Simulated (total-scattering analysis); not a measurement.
# Heat capacity and thermal expansion of the bcc solid solution Mo₀.₅₇Cr₀.₄₃

432 atoms of the bcc solid solution Mo₀.₅₇Cr₀.₄₃ were heated step by step at zero pressure. The method: classical molecular dynamics, 2NN MEAM potential (Wang, Kwon, Kim and Lee, npj Comput. Mater. 9, 60 (2023)). Each point is an average over 5.2 ps; the energy holds the mean potential energy and 3/2 kT of motion. The run at 2660 K is left out, neither a sound crystal nor a full liquid.

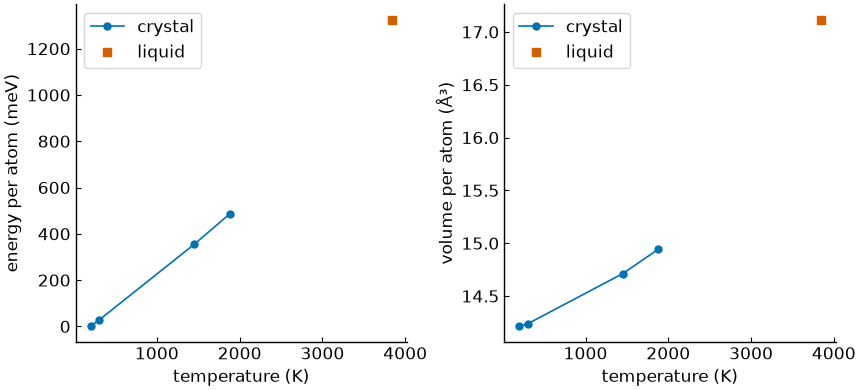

In the crystal the energy rises in a nearly straight line. Up to 1450 K its slope is 3.30 k per atom (k is Boltzmann's constant). Classical mechanics gives 3 k for atoms on harmonic springs, half in motion and half in the springs: the rule of Dulong and Petit. The small difference comes from forces that aren't quite harmonic. Quantum effects, which this run leaves out, would lower it at low temperature. The volume per atom grows with it. A straight line up to 1450 K means a linear expansion coefficient of 9.4 × 10⁻⁶ per K (a third of the relative slope of the volume). That is this potential's value, not a measured one. The crystal still holds at 1880 K, and the run at 3840 K is liquid. The melting point can't be read off from that: a small perfect crystal without a surface overheats, so it may even lie below 1880 K.

Cost of the run (LAMMPS, dynamics of 29500 steps in all, Cr23Mo31, 432 atoms): 3 min of wall time on 1 thread of Intel Xeon Platinum 8259CL at 2.50GHz (Skylake/Cascade Lake), shared host.
